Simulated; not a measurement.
**GaN2H+ (doublet): correlated methods under varied settings**

What do other methods and options give for GaN2H+ (doublet) at this geometry, and how long do they take?

Program: an electronic-structure code, Gaussian basis. Level of theory: the settings change from run to run. These are calculated values, not measurements.

35 further runs of the same task are left out: 9 for a known fault of the program, 9 that didn't finish, 17 set aside as unsound or not needed.

### 1 The geometry

The geometry is a PBE0/def2-TZVP stationary point (not a proven minimum) of the parent state, kept for this charge and spin. No spin-orbit coupling is included. The filled d shell of Ga may be among the frozen orbitals whatever the setting's name suggests; the logs give the count.

4 atoms, charge 1, spin multiplicity 2.

Atoms are counted from 1 here; the program's logs count them from 0.

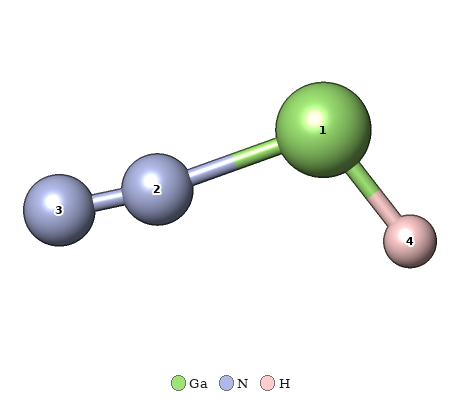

The structure; gallium green, nitrogen light blue, hydrogen pink; atoms are numbered from 1 in the order of the file.

### 2 HF/cc-pVDZ

The input, in.yaml:

```yaml
crystal:
  periodic: [false, false, false]
  atoms:
    - {symbol: Ga, position_ang: [0.000000, -0.040877, 0.709707]}
    - {symbol: N, position_ang: [0.000000, 0.089387, -1.254874]}
    - {symbol: N, position_ang: [0.000000, 0.011680, -2.370926]}
    - {symbol: H, position_ang: [0.000000, 1.423157, 1.292326]}
basis:
  gaussian: {orbitals: cc-pVDZ}
total_charge: 1
magnetization: {spin_polarized: true, initial_magnetization: 1}
hamiltonian: {xc: hf}
accuracy: high
output: {forces: true, orbitals: {seedname: orbitals}}
```

Command:

```bash
$ dft run in.yaml --threads 1 --pin off --events-out ev --progress --plain --max-ram 2393MiB
```

Log:

```text
Functional definition: HF
  name "HF"
  cite "Fock, Z. Phys. 61, 126 (1930) doi:10.1007/BF01340294"
  parent pbe
  exchange = exact_x
  correlation = 0
1249 factors; integrals over basis functions are off by at most 4.5e-9 eV
mean field evaluation 1: about -55297.1596 eV, gradient 2.8e1 eV
mean field evaluation 2: about -55297.3318 eV, gradient 2.8e1 eV
mean field evaluation 4: about -55304.5331 eV, gradient 6.0e0 eV
mean field evaluation 8: about -55305.3482 eV, gradient 4.7e-1 eV
mean field evaluation 16: about -55305.3779 eV, gradient 3.0e-2 eV
mean field evaluation 32: about -55305.3686 eV, gradient 2.3e-1 eV
mean field evaluation 64: about -55305.3373 eV, gradient 3.3e-1 eV
mean field evaluation 96: about -55302.3918 eV, gradient 2.2e0 eV
mean field -55305.37791291 eV, -2032.4351509678 hartree, gradient 4.3e-8 eV, S^2 0.789678; 0 other end points of the search recorded, 0 dependent functions left out
the calculation of the forces begins
reference -55305.37791291 eV, -2032.4351509678 hartree; 23, 22 occupied and 37, 38 virtual orbitals, 1249 factors
Total energy: -55305.37791291 eV, -2032.4351509678 hartree
Atom 0 at     0.000000    -0.040877     0.709707 Å, force     0.000000    -0.174738     2.845734 eV/Å
Atom 1 at     0.000000     0.089387    -1.254874 Å, force    -0.000000    -0.129294    -9.413670 eV/Å
Atom 2 at     0.000000     0.011680    -2.370926 Å, force     0.000000     0.423008     6.736108 eV/Å
Atom 3 at     0.000000     1.423157     1.292326 Å, force     0.000000    -0.118977    -0.168172 eV/Å
Dipole moment:     0.000000    -0.048190    -0.148686 e Å
```

Wall time 4.9 s (1 thread of Arm Neoverse V2, shared host).

From the report: ⟨S²⟩ of the determinant 0.790 (pure doublet: 0.75).

### 3 MRCISD+Q(relaxed)(7,4)/STO-3G

The input, in.yaml:

```yaml
crystal:
  periodic: [false, false, false]
  atoms:
    - {symbol: Ga, position_ang: [0.000000, -0.040877, 0.709707]}
    - {symbol: N, position_ang: [0.000000, 0.089387, -1.254874]}
    - {symbol: N, position_ang: [0.000000, 0.011680, -2.370926]}
    - {symbol: H, position_ang: [0.000000, 1.423157, 1.292326]}
basis:
  gaussian: {orbitals: STO-3G, point_charges: [{charge: -0.50, position_ang: [4.843, -0.461, -0.663]}]}
total_charge: 1
magnetization: {spin_polarized: false, initial_magnetization: 1}
correlation: {method: fic_mrcisd_q_relaxed, electrons: outside_noble_gas, active_space: {window: {electrons: 7, orbitals: 4}}}
accuracy: high
```

The command is unchanged.

Log (excerpt; [...] marks lines left out):

```text
Functional definition: HF
  name "HF"
  cite "Fock, Z. Phys. 61, 126 (1930) doi:10.1007/BF01340294"
  parent pbe
[...]
430 factors; integrals over basis functions are off by at most 3.6e-9 eV
[...]
mean field -54663.84349648 eV, -2008.8591960117 hartree, gradient 2.8e-8 eV, S^2 0.750000; 9 other end points of the search recorded, 0 dependent functions left out
reference -54663.84349648 eV, -2008.8591960117 hartree; 23, 22 occupied and 6, 7 virtual orbitals, 430 factors
state -54663.84349648 eV, -2008.8591960117 hartree
contracted CI cycle   1: correlation 0.00000000 eV, 0.0000000000 hartree, residual 1.71e1 eV
contracted CI cycle   2: correlation -4.60419408 eV, -0.1692010115 hartree, residual 3.70e0 eV
contracted CI cycle   3: correlation -4.96947477 eV, -0.1826248295 hartree, residual 1.25e0 eV
contracted CI cycle   4: correlation -5.01082838 eV, -0.1841445464 hartree, residual 4.84e-1 eV
[...]
contracted CI cycle  10: correlation -5.01804429 eV, -0.1844097262 hartree, residual 1.04e-3 eV
contracted CI cycle  11: correlation -5.01804432 eV, -0.1844097273 hartree, residual 3.94e-4 eV
contracted CI cycle  12: correlation -5.01804432 eV, -0.1844097274 hartree, residual 1.24e-4 eV
contracted CI cycle  13: correlation -5.01804432 eV, -0.1844097274 hartree, residual 4.24e-5 eV
contracted CI cycle  14: correlation -5.01804432 eV, -0.1844097274 hartree, residual 1.35e-5 eV
contracted CI cycle  15: correlation -5.01804432 eV, -0.1844097274 hartree, residual 4.89e-6 eV
contracted CI cycle  16: correlation -5.01804432 eV, -0.1844097274 hartree, residual 1.83e-6 eV
contracted CI cycle  17: correlation -5.01804432 eV, -0.1844097274 hartree, residual 6.81e-7 eV
state -54663.84349648 eV, -2008.8591960117 hartree; corrected -54669.43416014 eV, -2009.0646491118 hartree
WARN: 3 active orbitals are nearly empty or full. The corrections depend on them more than the energy does, and are more stable in an active space without them
Total energy: -54669.43416014 eV, -2009.0646491118 hartree
```

Wall time 1.2 s (1 thread of Arm Neoverse V2, shared host).

From the report: 4 determinants; active occupations 2.00, 2.00, 2.00, 1.00. The report marks this result as in doubt.

### 4 CCSD on UHF/cc-pVDZ

The input, in.yaml:

```yaml
crystal:
  periodic: [false, false, false]
  atoms:
    - {symbol: Ga, position_ang: [0.000000, -0.040877, 0.709707]}
    - {symbol: N, position_ang: [0.000000, 0.089387, -1.254874]}
    - {symbol: N, position_ang: [0.000000, 0.011680, -2.370926]}
    - {symbol: H, position_ang: [0.000000, 1.423157, 1.292326]}
basis:
  gaussian: {orbitals: cc-pVDZ, fitting: {mean_field: def2-universal-jkfit}}
total_charge: 1
magnetization: {spin_polarized: true, initial_magnetization: 1}
correlation: {method: ccsd, electrons: outside_noble_gas}
```

The command is unchanged.

Log (excerpt; [...] marks lines left out):

```text
Functional definition: HF
  name "HF"
  cite "Fock, Z. Phys. 61, 126 (1930) doi:10.1007/BF01340294"
  parent pbe
[...]
438 factors; integrals over basis functions are off by at most 3.9e-1 eV
[...]
mean field -55305.37367021 eV, -2032.4349950516 hartree, gradient 1.6e-6 eV, S^2 0.789738; 5 other end points of the search recorded, 0 dependent functions left out
determinant -55305.37367021 eV, -2032.4349950516 hartree, with singles and doubles -55315.20589124 eV, -2032.7963225099 hartree
determinant -55302.68525668 eV, -2032.3361976765 hartree, with singles and doubles -55312.62888435 eV, -2032.7016192535 hartree
16 core orbitals not correlated, not the lowest: weight in the atoms' cores, before any rotation towards them, 0.989 or more for the frozen orbitals, at most 0.009 for the correlated occupied ones
reference -55305.37367021 eV, -2032.4349950516 hartree; 7, 6 occupied and 37, 38 virtual orbitals, 438 factors
second order -9.44303741 eV of doubles, -0.00000000 eV of singles
cycle   1  -9.83110787 eV  change    1.1e-3 eV  update   1.4e-3
[...]
cycle   8  -9.83168731 eV  change   -1.1e-6 eV  update   3.0e-6
Total energy: -55315.20535752 eV, -2032.7963028960 hartree
```

Wall time 6.5 s (1 thread of Arm Neoverse V2, shared host).

From the report: ⟨S²⟩ of the determinant 0.790 (pure doublet: 0.75); correlation -9.8317 eV; T1 0.023; largest double amplitude 0.09.

### 5 CCSD on UHF/cc-pVDZ

in.yaml: that of step 4 with these lines changed.

```diff
@@ -8,3 +8,3 @@
 basis:
-  gaussian: {orbitals: cc-pVDZ, fitting: {mean_field: def2-universal-jkfit}}
+  gaussian: {orbitals: cc-pVDZ}
 total_charge: 1
@@ -12 +12,2 @@
 correlation: {method: ccsd, electrons: outside_noble_gas}
+output: {forces: true}
```

Same command.

Log (excerpt; [...] marks lines left out):

```text
Functional definition: HF
  name "HF"
  cite "Fock, Z. Phys. 61, 126 (1930) doi:10.1007/BF01340294"
  parent pbe
[...]
642 factors; integrals over basis functions are off by at most 7.8e-4 eV
[...]
mean field -55305.37775215 eV, -2032.4351450599 hartree, gradient 1.6e-6 eV, S^2 0.789679; 5 other end points of the search recorded, 0 dependent functions left out
determinant -55305.37775215 eV, -2032.4351450599 hartree, with singles and doubles -55315.20974720 eV, -2032.7964642139 hartree
determinant -55302.68953145 eV, -2032.3363547715 hartree, with singles and doubles -55312.63267377 eV, -2032.7017585122 hartree
16 core orbitals not correlated, not the lowest: weight in the atoms' cores, before any rotation towards them, 0.989 or more for the frozen orbitals, at most 0.009 for the correlated occupied ones
reference -55305.37775215 eV, -2032.4351450599 hartree; 7, 6 occupied and 37, 38 virtual orbitals, 642 factors
second order -9.44498154 eV of doubles, -0.00000000 eV of singles
cycle   1  -9.83088199 eV  change    1.1e-3 eV  update   1.4e-3
[...]
cycle  11  -9.83145985 eV  change   -1.9e-7 eV  update   1.5e-7
[...]
Total energy: -55315.20921199 eV, -2032.7964445454 hartree
Atom 0 at     0.000000    -0.040877     0.709707 Å, force     0.000000    -0.410314     2.735300 eV/Å
Atom 1 at     0.000000     0.089387    -1.254874 Å, force    -0.000000     0.233603    -3.541545 eV/Å
Atom 2 at     0.000000     0.011680    -2.370926 Å, force    -0.000000     0.036140     0.855419 eV/Å
Atom 3 at     0.000000     1.423157     1.292326 Å, force     0.000000     0.140571    -0.049174 eV/Å
Dipole moment:    -0.000000    -0.028681    -0.129777 e Å
```

Wall time 11 s (1 thread of Arm Neoverse V2, shared host).

From the report: ⟨S²⟩ of the determinant 0.790 (pure doublet: 0.75); correlation -9.8315 eV; T1 0.023; largest double amplitude 0.09.

### 6 MRCISD+Q(relaxed)(9,6)/STO-3G

The input, in.yaml:

```yaml
crystal:
  periodic: [false, false, false]
  atoms:
    - {symbol: Ga, position_ang: [0.000000, -0.040877, 0.709707]}
    - {symbol: N, position_ang: [0.000000, 0.089387, -1.254874]}
    - {symbol: N, position_ang: [0.000000, 0.011680, -2.370926]}
    - {symbol: H, position_ang: [0.000000, 1.423157, 1.292326]}
basis:
  gaussian: {orbitals: STO-3G, point_charges: [{charge: -0.50, position_ang: [3.604, -0.288, -0.248]}]}
total_charge: 1
magnetization: {spin_polarized: false, initial_magnetization: 1}
correlation: {method: fic_mrcisd_q_relaxed, electrons: valence, active_space: {window: {electrons: 9, orbitals: 6}, states: [{multiplicity: 2, weights: [0.5, 0.5]}], root: 0}}
accuracy: high
```

The command is unchanged.

Log (excerpt; [...] marks lines left out):

```text
Functional definition: HF
  name "HF"
  cite "Fock, Z. Phys. 61, 126 (1930) doi:10.1007/BF01340294"
  parent pbe
[...]
430 factors; integrals over basis functions are off by at most 3.6e-9 eV
[...]
mean field -54664.38976642 eV, -2008.8792710616 hartree, gradient 2.2e-8 eV, S^2 0.750000; 9 other end points of the search recorded, 0 dependent functions left out
reference -54664.38976642 eV, -2008.8792710616 hartree; 23, 22 occupied and 6, 7 virtual orbitals, 430 factors
state -54665.53852587 eV, -2008.9214871929 hartree
state -54665.45620198 eV, -2008.9184618457 hartree
contracted CI cycle   1: correlation 0.00000000 eV, 0.0000000000 hartree, residual 1.49e1 eV
contracted CI cycle   2: correlation -3.73949140 eV, -0.1374237741 hartree, residual 3.70e0 eV
contracted CI cycle   3: correlation -4.06013783 eV, -0.1492073134 hartree, residual 1.48e0 eV
[...]
contracted CI cycle  15: correlation -4.78420819 eV, -0.1758164081 hartree, residual 1.72e-4 eV
contracted CI cycle  16: correlation -4.78420819 eV, -0.1758164082 hartree, residual 1.06e-4 eV
contracted CI cycle  17: correlation -4.78420819 eV, -0.1758164082 hartree, residual 5.64e-5 eV
contracted CI cycle  18: correlation -4.78420819 eV, -0.1758164082 hartree, residual 2.47e-5 eV
contracted CI cycle  19: correlation -4.78420819 eV, -0.1758164082 hartree, residual 1.37e-5 eV
contracted CI cycle  20: correlation -4.78420819 eV, -0.1758164082 hartree, residual 8.91e-6 eV
contracted CI cycle  21: correlation -4.78420819 eV, -0.1758164082 hartree, residual 4.80e-6 eV
state -54664.68613037 eV, -2008.8901622359 hartree; corrected -54669.94492759 eV, -2009.0834194694 hartree
state -54665.53852587 eV, -2008.9214871929 hartree; corrected -54670.09548390 eV, -2009.0889523116 hartree
state -54665.45620198 eV, -2008.9184618457 hartree; corrected -54670.01303528 eV, -2009.0859223809 hartree
[...]
Total energy: -54670.09548390 eV, -2009.0889523116 hartree
```

It took 8.5 s on 1 thread of Arm Neoverse V2, shared host.

From the report: 90 determinants; active occupations (of the averaged states) 2.00, 1.99, 1.92, 1.50, 1.50, 0.08.

### 7 MP2 on UHF/STO-3G

The input, in.yaml:

```yaml
crystal:
  periodic: [false, false, false]
  atoms:
    - {symbol: Ga, position_ang: [0.000000, -0.040877, 0.709707]}
    - {symbol: N, position_ang: [0.000000, 0.089387, -1.254874]}
    - {symbol: N, position_ang: [0.000000, 0.011680, -2.370926]}
    - {symbol: H, position_ang: [0.000000, 1.423157, 1.292326]}
basis:
  gaussian: {orbitals: STO-3G}
total_charge: 1
magnetization: {spin_polarized: true, initial_magnetization: 1}
correlation: {method: mp2, electrons: outside_noble_gas}
```

Same command.

Log (excerpt; [...] marks lines left out):

```text
Functional definition: HF
  name "HF"
  cite "Fock, Z. Phys. 61, 126 (1930) doi:10.1007/BF01340294"
  parent pbe
[...]
325 factors; integrals over basis functions are off by at most 5.8e-5 eV
[...]
mean field -54662.54290187 eV, -2008.8114000413 hartree, gradient 6.2e-7 eV, S^2 1.255658; 14 other end points of the search recorded, 0 dependent functions left out
16 core orbitals not correlated, not the lowest: weight in the atoms' cores, before any rotation towards them, 0.243 or more for the frozen orbitals, at most 0.059 for the correlated occupied ones
reference -54662.54290187 eV, -2008.8114000413 hartree; 7, 6 occupied and 6, 7 virtual orbitals, 325 factors
second order -4.64218014 eV of doubles, -0.00000000 eV of singles
Total energy: -54667.18508201 eV, -2008.9819970150 hartree
```

Wall time 3.1 s (1 thread of Arm Neoverse V2, shared host).

From the report: ⟨S²⟩ of the determinant 1.256 (pure doublet: 0.75). The determinant is far from a pure spin state, so its energy mixes those of several spin states (harmless only where they are near-degenerate, as at dissociation).

### 8 CISD/6-31G

in.yaml: that of step 7 with these lines changed.

```diff
@@ -8,5 +8,5 @@
 basis:
-  gaussian: {orbitals: STO-3G}
+  gaussian: {orbitals: 6-31G}
 total_charge: 1
-magnetization: {spin_polarized: true, initial_magnetization: 1}
-correlation: {method: mp2, electrons: outside_noble_gas}
+magnetization: {spin_polarized: false, initial_magnetization: 1}
+correlation: {active_space: {ras: {orbitals: [6, 1, 26], electrons: 13, max_holes: 2, max_particles: 2}, fixed_orbitals: true}}
```

Same command.

Log:

```text
Functional definition: HF
  name "HF"
  cite "Fock, Z. Phys. 61, 126 (1930) doi:10.1007/BF01340294"
  parent pbe
  exchange = exact_x
  correlation = 0
550 factors; integrals over basis functions are off by at most 5.8e-4 eV
mean field evaluation 1: about -55287.9903 eV, gradient 3.5e1 eV
mean field evaluation 2: about -55288.1414 eV, gradient 3.5e1 eV
mean field evaluation 4: about -55294.8739 eV, gradient 9.3e0 eV
mean field evaluation 8: about -55295.3276 eV, gradient 3.9e-1 eV
mean field evaluation 16: about -55276.4356 eV, gradient 4.3e1 eV
mean field evaluation 32: about -55287.9974 eV, gradient 3.5e1 eV
mean field -55295.32839951 eV, -2032.0658381623 hartree, gradient 1.8e-6 eV, S^2 0.750000; 2 other end points of the search recorded, 0 dependent functions left out
reference -55295.32839951 eV, -2032.0658381623 hartree; 23, 22 occupied and 26, 27 virtual orbitals, 550 factors
state -55301.08638504 eV, -2032.2774402275 hartree
Total energy: -55301.08638504 eV, -2032.2774402275 hartree
```

Run time: 2.1 s. Hardware: 1 thread of Arm Neoverse V2, shared host.

From the report: 34,771 determinants.

### 9 BCCD(T)/cc-pVDZ

in.yaml: that of step 8 with these lines changed.

```diff
@@ -8,5 +8,7 @@
 basis:
-  gaussian: {orbitals: 6-31G}
+  gaussian: {orbitals: cc-pVDZ}
 total_charge: 1
 magnetization: {spin_polarized: false, initial_magnetization: 1}
-correlation: {active_space: {ras: {orbitals: [6, 1, 26], electrons: 13, max_holes: 2, max_particles: 2}, fixed_orbitals: true}}
+hamiltonian: {xc: {name: PBE0}}
+correlation: {method: bccd_t, electrons: outside_noble_gas}
+accuracy: high
```

Launched as before.

Log (excerpt; [...] marks lines left out):

```text
Functional definition: PBE0
  name "PBE0"
  cite "Adamo & Barone, J. Chem. Phys. 110, 6158 (1999) doi:10.1063/1.478522"
  cite "Perdew, Burke & Ernzerhof, Phys. Rev. Lett. 77, 3865 (1996) doi:10.1103/PhysRevLett.77.3865"
  parent pbe
[...]
1249 factors; integrals over basis functions are off by at most 4.5e-9 eV
[...]
mean field -55354.27274088 eV, -2034.2320027537 hartree, gradient 4.7e-8 eV, S^2 0.750000; 2 other end points of the search recorded, 0 dependent functions left out
[...]
16 core orbitals not correlated, not the lowest: weight in the atoms' cores, before any rotation towards them, 0.990 or more for the frozen orbitals, at most 0.006 for the correlated occupied ones
reference -55304.68974603 eV, -2032.4098613015 hartree; 7, 6 occupied and 37, 38 virtual orbitals, 1249 factors
second order -10.05096967 eV of doubles, -0.35533697 eV of singles
cycle   1  -9.76336316 eV  change    6.4e-1 eV  update   1.0e-1
[...]
cycle  26  -10.30488394 eV  change    1.3e-9 eV  update  8.9e-10
perturbative correction -0.42449256 eV, -0.0155998138 hartree
Total energy: -55315.41912253 eV, -2032.8041586152 hartree
```

It took 16 s on 1 thread of Arm Neoverse V2, shared host; peak memory 0.3 GiB.

From the report: correlation -10.7294 eV; largest double amplitude 0.09.

### 10 CISD/cc-pVDZ

in.yaml: that of step 9 with these lines changed.

```diff
@@ -11,4 +11,3 @@
 magnetization: {spin_polarized: false, initial_magnetization: 1}
-hamiltonian: {xc: {name: PBE0}}
-correlation: {method: bccd_t, electrons: outside_noble_gas}
-accuracy: high
+correlation: {active_space: {ras: {orbitals: [11, 1, 37], electrons: 23, max_holes: 2, max_particles: 2}, fixed_orbitals: true}}
+output: {forces: true}
```

Same command.

Log (excerpt; [...] marks lines left out):

```text
Functional definition: HF
  name "HF"
  cite "Fock, Z. Phys. 61, 126 (1930) doi:10.1007/BF01340294"
  parent pbe
[...]
642 factors; integrals over basis functions are off by at most 7.8e-4 eV
[...]
mean field -55305.30450888 eV, -2032.4324534196 hartree, gradient 7.0e-6 eV, S^2 0.750000; 2 other end points of the search recorded, 0 dependent functions left out
reference -55305.30450888 eV, -2032.4324534196 hartree; 23, 22 occupied and 37, 38 virtual orbitals, 642 factors
state -55314.66581888 eV, -2032.7764752168 hartree
[...]
Total energy: -55314.66581888 eV, -2032.7764752168 hartree
Atom 0 at     0.000000    -0.040877     0.709707 Å, force     0.000000    -0.020875     2.726947 eV/Å
Atom 1 at     0.000000     0.089387    -1.254874 Å, force     0.000000     0.091897    -4.978421 eV/Å
Atom 2 at     0.000000     0.011680    -2.370926 Å, force    -0.000000     0.160476     2.449566 eV/Å
Atom 3 at     0.000000     1.423157     1.292326 Å, force     0.000000    -0.231498    -0.198093 eV/Å
Dipole moment:     0.000000    -0.042361    -0.135536 e Å
```

Run time: 37 s. Hardware: 1 thread of Arm Neoverse V2, shared host; peak memory 0.35 GiB.

From the report: 217,372 determinants.

### 11 All runs side by side

 † marks a result that the program doubts.

| level | correlated | functions | energy (eV) | time |
| --- | --- | --- | --- | --- |
| HF/cc-pVDZ |  | 60 | -55305.3779 | 4.9 s |
| MRCISD+Q(relaxed)(7,4)/STO-3G (beside a point charge) † | outside noble gas | 29 | -54669.4342 | 1.2 s |
| CCSD on UHF/cc-pVDZ | outside noble gas | 60 | -55315.2054 | 6.5 s |
| CCSD on UHF/cc-pVDZ | outside noble gas | 60 | -55315.2092 | 11 s |
| MRCISD+Q(relaxed)(9,6)/STO-3G (lowest root of an average, beside a point charge) | valence | 29 | -54670.0955 | 8.5 s |
| MP2 on UHF/STO-3G | outside noble gas | 29 | -54667.1851 | 3.1 s |
| CISD/6-31G | outside noble gas | 49 | -55301.0864 | 2.1 s |
| BCCD(T)/cc-pVDZ (on PBE0 orbitals) | outside noble gas | 60 | -55315.4191 | 16 s |
| CISD/cc-pVDZ | valence | 60 | -55314.6658 | 37 s |

### 12 Outcome

| quantity | value |
| --- | --- |
| runs | 9 |
| quickest | MRCISD+Q(relaxed)(7,4)/STO-3G (beside a point charge) †, 1.2 s |
| slowest | CISD/cc-pVDZ, 37 s |

Total energies in different bases, with other cores or another treatment of relativity can't be set against each other. CISD/cc-pVDZ took 30 times as long as MRCISD+Q(relaxed)(7,4)/STO-3G (beside a point charge) †; the jobs differ in more than the method.
